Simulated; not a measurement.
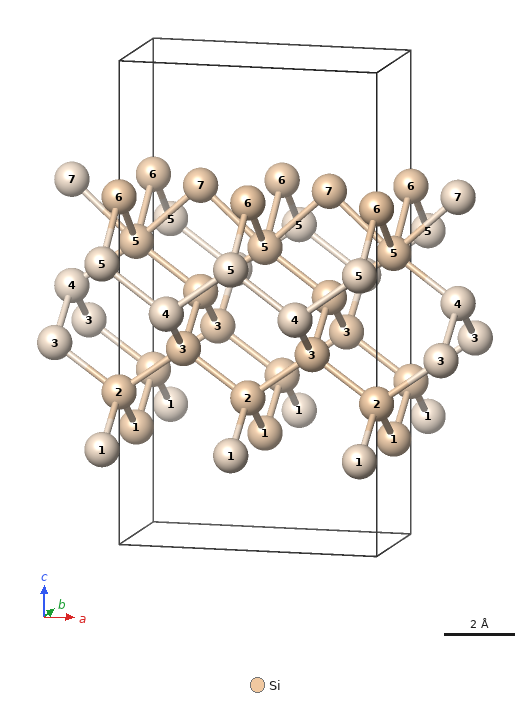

Figure 1. The structure as given in the input (ball-and-stick view of the 2 × 1 repeat of the cell, with the vacuum cut short, seen slightly off an axis; neighbours outside the cell are drawn fainter; atoms are numbered from 1 in the order of the input).

**Si: single-point calculation**

The run: single-point calculation of Si (slab, 7 atoms in the cell). Method and program: DFT, PBEsol, dispersion d4, plane waves, PAW, spin-polarised.

The structure derives from an entry of the Crystallography Open Database. Figures and captions count atoms from 1; the log counts them from 0 in places.

### Input file
```yaml
crystal:
  lattice:
    - [3.8417168278, 0.0, 0.0]
    - [0.0, 3.8417168278, 0.0]
    - [0.0, 0.0, 25.7912600509]
  atoms:
    - { symbol: Si, position: [0.0, 0.5, 0.3295690084] }
    - { symbol: Si, position: [0.0, 0.0, 0.3822322752] }
    - { symbol: Si, position: [0.5, 0.0, 0.4348955421] }
    - { symbol: Si, position: [0.5, 0.5, 0.4868810486] }
    - { symbol: Si, position: [0.0, 0.5, 0.5404639551] }
    - { symbol: Si, position: [0.0, 0.0, 0.6037948317] }
    - { symbol: Si, position: [0.5, 0.5, 0.6075078499], spin: 2.0 }
basis:
  ecutwfc: 420
kpoints:
  mp_grid: { grid: [8, 8, 1] }
hamiltonian:
  xc: pbesol
  dispersion: d4
scf:
  occupations: { method: gaussian, width: 0.05 }
  mixing: { algorithm: anderson, beta: 0.9, ndim: 8 }
output:
  forces: true
  eigenvalues: true
magnetization:
  spin_polarized: true
efield:
  axis: 3
  dipole_correction: true
  ramp_width: 0.04
```

Hardware: 1 thread of Intel Xeon (Granite Rapids), 32 GiB of memory available, shared host.

Launch command:
```bash
dft run input.yaml --threads 1 --pin off --max-ram 2560MiB --backend cpu --events-out ev --progress --plain --runs-dir out
```

### The program's output
```
Engine: dft, x86_64-unknown-linux-gnu
Pseudopotentials: kind: paw
Pseudopotential: Si, paw, valence charge 4, recommended cutoff 420 eV (normal), Si.paw
Functional definition: PBEsol
  exchange = pbesol_x
  correlation = pbesol_c
Crystal: 7 atoms, lattice volume = 380.648 Å³
Basis set: ecut = 420 eV, 7511 PW (Γ), exchange–correlation on 54×54×360 points (8 copies of the dense FFT grid, shifted against one another)
Bands: 22, of which v1, the nominal top of the filled ones, is band 14 counted from 1 (13 counted from 0)
Symmetry: 4 space group operations
k-points: 25 of 64
Non-local potential: Si, projectors of the file, l = 0: 2, l = 1: 2, l = 2: 2
PAW form: soft (Blöchl's): semilocal exchange-correlation on the pseudo side does not see the compensation charge
PAW frozen core: Si, regenerated for the run's functional, and the local potential with it (the file was generated under x = pbe(κ = 0.804, μ = 0.2195149727645171), c = pbe(β = 0.06672455060314922))
PAW one-centre angular grid: Si, 110 points (default); XC on 64 Gauss nodes
Initial density: superposition of atomic densities (neutral atoms: chi_scale 0, normalization atom)
Starting moments: Σ|m| = 2 μB on 1 of 7 sites
Initial wavefunctions: pseudopotential atomic-orbital guess
Functional: x = pbesol(κ = 0.804, μ = 0.12345679012345678), c = pbesol(β = 0.046)
SCF iter   1: F=—  HF=-4347.522312 eV  |F-HF|=—  |Δ(HF+E_count)|=         —  Δρ=1.47e-2 (↑1.47e-2 ↓1.29e-2)  dr2=4.25e0  dr2_m=2.24e-1  M=0.464 μB ∫|m|=0.563 μB  β_m=0.90  ethr=3.10e-3  p=-0.000 e·Å  D=-7.90e-9 V/Å  ΔV_dip=0.00 eV  dr2_dipole=4.57e-1  V_vac-E_F(+/−)=6.29/6.29 eV  ⟨swp⟩=10.8  Hψ=8634  notcnv=0  defer=1
efield: sawtooth ramp at fractional position 0.9485 (placed from the atoms, in the widest stretch of the axis that holds none; the zero of the levels goes with the place), width 0.0400; the density the first Hamiltonian is built on has a dipole p = -0.000 e·Å; the dipole correction subtracts the counter field D = -7.90e-9 V/Å, which shifts the + side's vacuum level by +0.00 eV against the − side's; the planar-averaged density in the ramp window peaks in size at 1.7e-8 e/Å³
preconditioner: auto → LDOS  [metal: Δε(μ)=0.014 eV  Ē_g=7.480 eV  σ=0.050 eV  W_gap=0.16  n_scr=34 (ndim 8)  ℏωp=10.1 eV  f_vac=0.541  D(μ)=5.09/eV (n_scr^D=12)  β=0.9 kept]
spin=Collinear: LDOS preconditioning applied to the charge; magnetization (m = ρ↑ − ρ↓) channel mixes plain (no charge-response kernel on spin).
SCF iter   2: F=—  HF=-4347.295341 eV  |F-HF|=—  |Δ(HF+E_count)|=   2.27e-1  Δρ=4.27e-3 (↑4.27e-3 ↓2.93e-3)  dr2=5.90e-1  dr2_m=2.40e-2  M=0.132 μB ∫|m|=0.267 μB  β_m=0.90  ethr=3.10e-3  p=0.070 e·Å  D=3.30e-2 V/Å  ΔV_dip=-0.85 eV  dr2_dipole=2.69e-2  V_vac-E_F(+/−)=5.11/5.97 eV  ⟨swp⟩=3.6  Hψ=2586  notcnv=0  defer=122  κ⁻¹=1.0e0(r=1)
SCF iter   3: F=—  HF=-4347.304411 eV  |F-HF|=—  |Δ(HF+E_count)|=   9.07e-3  Δρ=1.55e-3 (↑1.33e-3 ↓1.55e-3)  dr2=1.42e-1  dr2_m=3.34e-3  M=0.034 μB ∫|m|=0.121 μB  β_m=0.90  ethr=2.11e-3  p=0.074 e·Å  D=3.51e-2 V/Å  ΔV_dip=-0.90 eV  dr2_dipole=2.78e-2  V_vac-E_F(+/−)=4.78/5.68 eV  ⟨swp⟩=2.9  Hψ=1565  notcnv=0  defer=122  κ⁻¹=5.2e-2(r=2)
SCF iter   4: F=—  HF=-4347.300354 eV  |F-HF|=—  |Δ(HF+E_count)|=   4.06e-3  Δρ=6.60e-4 (↑5.25e-4 ↓6.60e-4)  dr2=2.19e-2  dr2_m=4.78e-4  M=0.006 μB ∫|m|=0.059 μB  β_m=0.90  ethr=5.06e-4  p=0.081 e·Å  D=3.87e-2 V/Å  ΔV_dip=-1.00 eV  dr2_dipole=1.02e-2  V_vac-E_F(+/−)=4.59/5.59 eV  ⟨swp⟩=3.0  Hψ=2023  notcnv=0  defer=113  κ⁻¹=1.9e-2(r=3)
SCF iter   5: F=—  HF=-4347.301139 eV  |F-HF|=—  |Δ(HF+E_count)|=   7.85e-4  Δρ=3.94e-4 (↑3.94e-4 ↓3.69e-4)  dr2=1.28e-2  dr2_m=8.40e-5  M=-0.004 μB ∫|m|=0.031 μB  β_m=0.90  ethr=7.80e-5  p=0.066 e·Å  D=3.14e-2 V/Å  ΔV_dip=-0.81 eV  dr2_dipole=2.78e-5  V_vac-E_F(+/−)=4.73/5.53 eV  ⟨swp⟩=2.6  Hψ=1887  notcnv=0  defer=114
Mixer restart at iter 5: flushing history
spin-set hold released at iteration 5 (site moments contracting): the magnetisation degrees of freedom join the quasi-Newton model from the next iteration; the mixer history was flushed
SCF iter   6: F=—  HF=-4347.301409 eV  |F-HF|=—  |Δ(HF+E_count)|=   2.70e-4  Δρ=3.75e-4 (↑3.46e-4 ↓3.75e-4)  dr2=1.15e-2  dr2_m=1.48e-5  M=-0.006 μB ∫|m|=0.018 μB  β_m=0.90  ethr=4.56e-5  p=0.075 e·Å  D=3.59e-2 V/Å  ΔV_dip=-0.92 eV  dr2_dipole=2.97e-3  V_vac-E_F(+/−)=4.57/5.50 eV  ⟨swp⟩=2.5  Hψ=1883  notcnv=0  defer=114  κ⁻¹=1.0e0(r=1)
SCF iter   7: F=—  HF=-4347.299571 eV  |F-HF|=—  |Δ(HF+E_count)|=   1.84e-3  Δρ=7.69e-5 (↑6.99e-5 ↓7.69e-5)  dr2=4.31e-4  dr2_m=8.21e-6  M=-0.006 μB ∫|m|=0.015 μB  β_m=3.12  ethr=4.12e-5  p=0.068 e·Å  D=3.23e-2 V/Å  ΔV_dip=-0.83 eV  dr2_dipole=7.22e-5  V_vac-E_F(+/−)=4.66/5.49 eV  ⟨swp⟩=2.3  Hψ=1425  notcnv=0  defer=114  κ⁻¹=6.7e-2(r=2)
SCF iter   8: F=—  HF=-4347.299550 eV  |F-HF|=—  |Δ(HF+E_count)|=   2.10e-5  Δρ=2.53e-5 (↑2.18e-5 ↓2.53e-5)  dr2=2.36e-5  dr2_m=6.37e-7  M=-0.003 μB ∫|m|=0.004 μB  β_m=3.60  ethr=1.54e-6  p=0.066 e·Å  D=3.13e-2 V/Å  ΔV_dip=-0.81 eV  dr2_dipole=5.92e-6  V_vac-E_F(+/−)=4.66/5.46 eV  ⟨swp⟩=2.2  Hψ=1668  notcnv=0  defer=114  κ⁻¹=2.2e-3(r=3)
SCF iter   9: F=—  HF=-4347.299462 eV  |F-HF|=—  |Δ(HF+E_count)|=   8.77e-5  Δρ=1.34e-5 (↑1.27e-5 ↓1.34e-5)  dr2=6.90e-7  dr2_m=5.56e-7  M=-0.002 μB ∫|m|=0.003 μB  β_m=2.05  ethr=8.45e-8  p=0.066 e·Å  D=3.12e-2 V/Å  ΔV_dip=-0.80 eV  dr2_dipole=1.84e-7  V_vac-E_F(+/−)=4.66/5.46 eV  ⟨swp⟩=2.2  Hψ=1787  notcnv=0  defer=114  κ⁻¹=1.7e-4(r=4)
SCF iter  10: F=—  HF=-4347.299464 eV  |F-HF|=—  |Δ(HF+E_count)|=   1.52e-6  Δρ=5.42e-6 (↑5.42e-6 ↓5.18e-6)  dr2=1.05e-7  dr2_m=9.19e-8  M=-0.001 μB ∫|m|=0.001 μB  β_m=1.17  ethr=3.57e-10  p=0.065 e·Å  D=3.11e-2 V/Å  ΔV_dip=-0.80 eV  dr2_dipole=7.55e-9  V_vac-E_F(+/−)=4.66/5.46 eV  ⟨swp⟩=17.2  Hψ=7992  notcnv=0  κ⁻¹=4.7e-5(r=5)
iter 11 did not close the SCF: its close was put off for a magnetic moment that had not settled (scf_convergence_deferred on its scf_iter line)
SCF iter  11: F=-4347.299464 eV  HF=-4347.299464 eV  |F-HF|=1.67e-8  |Δ(HF+E_count)|=   3.09e-7  Δρ=1.31e-6 (↑1.31e-6 ↓9.33e-7)  dr2=6.52e-9  dr2_m=3.86e-9  M=-0.001 μB ∫|m|=0.001 μB  β_m=3.60  ethr=3.57e-10  p=0.065 e·Å  D=3.11e-2 V/Å  ΔV_dip=-0.80 eV  dr2_dipole=6.67e-10  V_vac-E_F(+/−)=4.66/5.46 eV  ⟨swp⟩=5.5  Hψ=4140  notcnv=0  κ⁻¹=3.0e-6(r=6)
iter 12 did not close the SCF: its close was put off for a magnetic moment that had not settled (scf_convergence_deferred on its scf_iter line)
SCF iter  12: F=-4347.299464 eV  HF=-4347.299464 eV  |F-HF|=4.58e-9  |Δ(HF+E_count)|=   4.52e-8  Δρ=7.07e-7 (↑7.07e-7 ↓6.14e-7)  dr2=9.70e-10  dr2_m=1.45e-9  M=-0.000 μB ∫|m|=0.000 μB  β_m=3.60  ethr=2.33e-11  p=0.065 e·Å  D=3.11e-2 V/Å  ΔV_dip=-0.80 eV  dr2_dipole=1.63e-11  V_vac-E_F(+/−)=4.66/5.46 eV  ⟨swp⟩=2.4  Hψ=4155  notcnv=0  κ⁻¹=2.5e-7(r=7)
iter 13 did not close the SCF: its close was put off for a magnetic moment that had not settled (scf_convergence_deferred on its scf_iter line)
SCF iter  13: F=-4347.299464 eV  HF=-4347.299464 eV  |F-HF|=4.51e-9  |Δ(HF+E_count)|=   4.09e-9  Δρ=8.15e-7 (↑8.15e-7 ↓7.92e-7)  dr2=2.74e-10  dr2_m=2.23e-9  M=-0.000 μB ∫|m|=0.000 μB  β_m=3.14  ethr=3.47e-12  p=0.065 e·Å  D=3.11e-2 V/Å  ΔV_dip=-0.80 eV  dr2_dipole=2.14e-11  V_vac-E_F(+/−)=4.66/5.46 eV  ⟨swp⟩=1.4  Hψ=3920  notcnv=0  κ⁻¹=2.2e-7(r=7)
iter 14 did not close the SCF: its close was put off for a magnetic moment that had not settled (scf_convergence_deferred on its scf_iter line)
SCF iter  14: F=-4347.299464 eV  HF=-4347.299464 eV  |F-HF|=7.86e-10  |Δ(HF+E_count)|=   5.58e-9  Δρ=3.59e-7 (↑3.59e-7 ↓3.46e-7)  dr2=1.06e-10  dr2_m=4.27e-10  M=-0.000 μB ∫|m|=0.000 μB  β_m=0.91  ethr=1.00e-12  p=0.065 e·Å  D=3.11e-2 V/Å  ΔV_dip=-0.80 eV  dr2_dipole=1.82e-11  V_vac-E_F(+/−)=4.66/5.46 eV  ⟨swp⟩=1.2  Hψ=3942  notcnv=0  κ⁻¹=2.6e-6(r=7)
SCF iter  15: F=-4347.299464 eV  HF=-4347.299464 eV  |F-HF|=6.73e-11  |Δ(HF+E_count)|=  8.99e-10  Δρ=6.02e-8 (↑5.98e-8 ↓6.02e-8)  dr2=4.26e-11  dr2_m=1.01e-11  M=-0.000 μB ∫|m|=0.000 μB  ethr=1.00e-12  p=0.065 e·Å  D=3.11e-2 V/Å  ΔV_dip=-0.80 eV  dr2_dipole=9.39e-13  V_vac-E_F(+/−)=4.66/5.46 eV  ⟨swp⟩=1.1  Hψ=3057  notcnv=0
SCF 1 converged in 15 iterations: F = -4347.299464 eV  dr2 = 4.26e-11
  greatest PAW one-centre occupation: 0.705 electrons in one spin orbital (limit 2), on the Si atom at site 6 (counted from 0), in its partial waves of l = 0
```

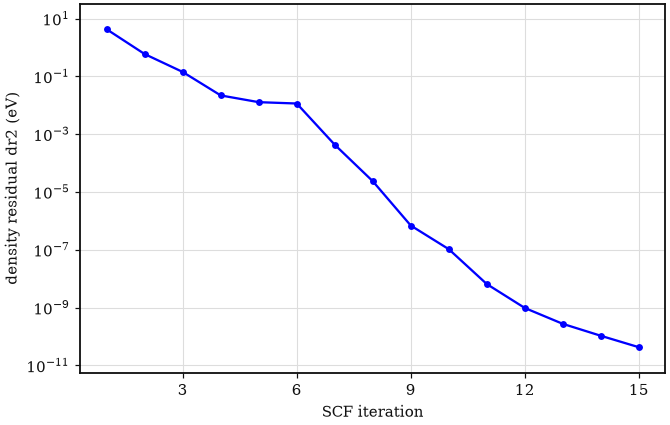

Figure 2. Convergence of the self-consistent field: density residual dr2 against the SCF iteration. The residual falls at every step.

```
WARN: the starting moments were not kept: the SCF closed with an absolute magnetisation of 1.1e-5 μB, where they sum to 2 μB in size (1 site). That is at most 0.1 of that sum. Measured as dr2_m measures the in/out step, that magnetisation stands 5.8e-12 eV from none, at or under the dr2_threshold of 1.0e-7 eV: it is no larger than a step whose dr2_m would equal this threshold. The system may hold no moment; this SCF shows only that its start led to no more than that. To try another start: raise the starting moments (crystal.atoms[].spin, magnetization.per_species, magnetization.initial_magnetization, or on a non-collinear deck that types none of these the spinor_matrix: blocks that start its atoms; where the total moment is fixed, keep their sum and leave initial_magnetization as it is; typed ones take the place of any that the run laid by itself, positive ones on a crystal's lanthanoids without a Hubbard term where scf.initial_density.shell_occupations: [] is typed) or, if the notice of its spin-set hold's release reads "site moments contracting" or "site moments show no strong build", lengthen the hold (scf.mixing.spin_hold: { on: { confirm: 4 } }). Each may lead to a state that holds a moment. A second SCF, from the converged charge density, with the starting moments and any scf.initial_density.shell_occupations laid on it anew, would have followed, and was not run: the deck does not ask for one (magnetization.retry_lost_moments is false, the default). To let it run, set magnetization.retry_lost_moments: true and run the deck again, where that key's refused combinations let it; where memory then withholds it, that run's warning says so.
this state was not tested for a lower state beside it, because the mixer in use, unlike msr1, does not test its closes by its own steps (another_mixer; see scf.mixing.algorithm and scf.lower_state_search)
SCF converged after 15 iterations
Magnetization: -0.0000 μB (14.0000 up, 14.0000 down)
Absolute magnetization: 0.0000 μB (∫|ρ↑−ρ↓|, with the PAW one-centre terms)
Spin contamination: 0.0000 ħ² per cell (⟨S²⟩ above its minimum at these occupations)
Per-site moments (μB) at R_I (Å): [(-1.4196381113598382e-6, 0.9704316148380647), (-5.099977203906715e-8, 0.9704316148380647), (-2.1168575568192663e-7, 0.9662864970041718), (6.329356965215652e-8, 0.9662864970041718), (1.7438149575439358e-8, 0.9761130709551196), (-2.2770554517687192e-7, 1.040092179898504), (1.8358362735759568e-6, 1.0661066093742175)]
Free energy (F): -4347.299464 eV
Harris-Foulkes:  -4347.299464 eV  (|F-HF|=6.73e-11)
Internal energy: -4347.295303 eV  (E = F + TS)
E sigma→0 (E₀):  -4347.297384 eV
Entropy (-TS):   -0.004161 eV (-0.594 meV/atom)
Fermi energy:    -0.901493 eV
Dipole field:    D = 0.031072 V/Å  (p = 0.065363 e·Å, saw-weighted, corrected)
Work function:   Φ+ = 4.6564 eV   Φ− = 5.4578 eV
Levels:          The Fermi level and band energies are counted from a zero that moves with the ramp; work functions are not
--- Per-component energies (eV) ---
  E_band       = -160.787114
  E_kinetic    = 272.014008
  E_local      = -8827.220208  (includes V_loc(G=0)·N_el)
  E_nonlocal   = 181.289815
  E_hartree    = 4274.951633
  E_xc         = -378.363312
  E_vxc        = -321.694481  (∫ρ·V_xc dr)
  E_paw        = -3489.924131  (= ΣΔE_a)
  E_vpaw       = -14.743353  (= ΣTr[D̂ρ^β])
  E_aug_tail   = 0.000046  (compensation charges beyond the density's cutoff)
  E_efield     = 0.001015  (sawtooth field / dipole correction)
  E_vefield    = -0.336395  (∫n·V_field dr)
  E_ewald      = 3620.791754
  E_disp       = -1.056848  (pairwise vdW)
  E_core_change = 0.220925  (= ΣΔE_core)
  E_smearing   = -0.004161  (= −TS)
  E_closure    = -0.000000  (closes the sum)
  Σ components = -4347.299464   (vs F -4347.299464, Δ=0.00e0)
--- Forces (eV/Å), atoms counted from 1 ---
  atom   1  Si     0.00000000     0.00000000     0.11634004
  atom   2  Si     0.00000000     0.00000000     0.05772642
  atom   3  Si     0.00000000     0.00000000    -0.09896063
  atom   4  Si     0.00000000     0.00000000    -0.01874596
  atom   5  Si     0.00000000     0.00000000    -0.00437146
  atom   6  Si     0.00000000     0.00000000    -0.02827389
  atom   7  Si     0.00000000     0.00000000    -0.02371335
  max |Σ_I F_I| component: 1.18e-6 eV/Å
--- Band table (eV; the first three rows and the last of 50) ---
  k-point 0 ↑: bands = ["-13.2066", "-11.9513", "-10.2293", "-8.0168", "-5.5236", "-4.2410", "-3.9544", "-3.7468", "-3.0275", "-2.8872", "-2.8821", "-1.6695", "-1.3343", "-1.0309", "-0.4924", "0.3000", "0.7094", "1.1996", "1.2175", "1.2579", "1.7270", "3.0293"]
  k-point 1 ↑: bands = ["-13.0783", "-11.8180", "-10.1073", "-7.9922", "-5.6573", "-5.3835", "-4.1376", "-3.8225", "-3.4389", "-2.7866", "-2.5151", "-1.9995", "-1.2718", "-1.0602", "-0.1854", "0.6020", "0.8270", "1.3025", "1.5351", "1.8489", "2.5189", "2.7221"]
  k-point 2 ↑: bands = ["-12.7099", "-11.4315", "-9.7813", "-8.1000", "-6.9741", "-6.0101", "-4.8508", "-3.9037", "-3.8508", "-2.5113", "-2.4582", "-1.9543", "-1.4670", "-1.1141", "-0.6812", "1.1613", "1.3705", "1.5091", "1.9904", "2.1408", "2.9018", "3.1966"]
  k-point 24 ↓: bands = ["-9.5816", "-9.4963", "-8.6634", "-8.3836", "-8.1200", "-7.6354", "-7.4183", "-5.7447", "-5.3355", "-4.2281", "-4.1397", "-4.0082", "-2.4987", "-1.7293", "-1.6009", "-0.2443", "0.0178", "0.8096", "1.1251", "2.6448", "2.9121", "3.4508"]
```

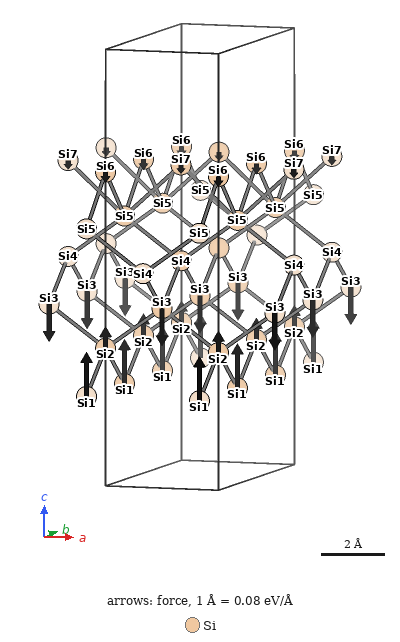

Figure 3. Forces on the atoms as black arrows (ball-and-stick view of the 1 × 2 repeat of the cell, with the vacuum cut short, seen slightly off an axis; neighbours outside the cell are drawn fainter; atoms are numbered from 1 in the order of the input); the smallest are left out. The largest act on Si1 (0.12 eV/Å); Si3 (0.10 eV/Å); Si2 (0.06 eV/Å). The geometry is not a stationary point of this energy.

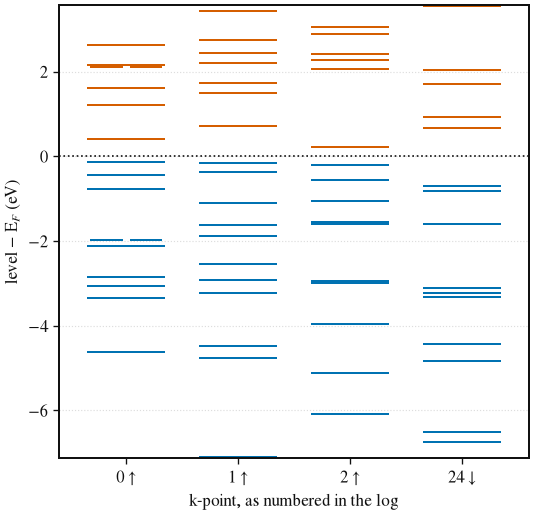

Figure 4. Kohn–Sham levels near the Fermi level (dotted) at the few k-points that the log prints; levels within 0.02 eV of each other stand side by side. The system is metallic on the full mesh.

### Results in brief

| quantity | value |
| --- | --- |
| outcome | converged |
| electrons treated | 28 |
| free energy | −4347.2995 eV |
| Fermi energy | −0.901 eV |
| gap on the k-point mesh | none (metallic) |
| net moment of the cell | 0.00 μB |
| integrated absolute moment | 0.00 μB |
| largest force (length of the vector) | 0.116 eV/Å |
| wall time | 36 s |
| peak memory | 0.73 GiB |

### Remarks

Settings chosen away from the usual ones: hamiltonian.dispersion set to d4; scf.mixing.algorithm set to anderson; scf.mixing.beta set to 0.9; scf.mixing.ndim set to 8. The program warns: some starting moments were not kept; the state was not tested for a lower one.
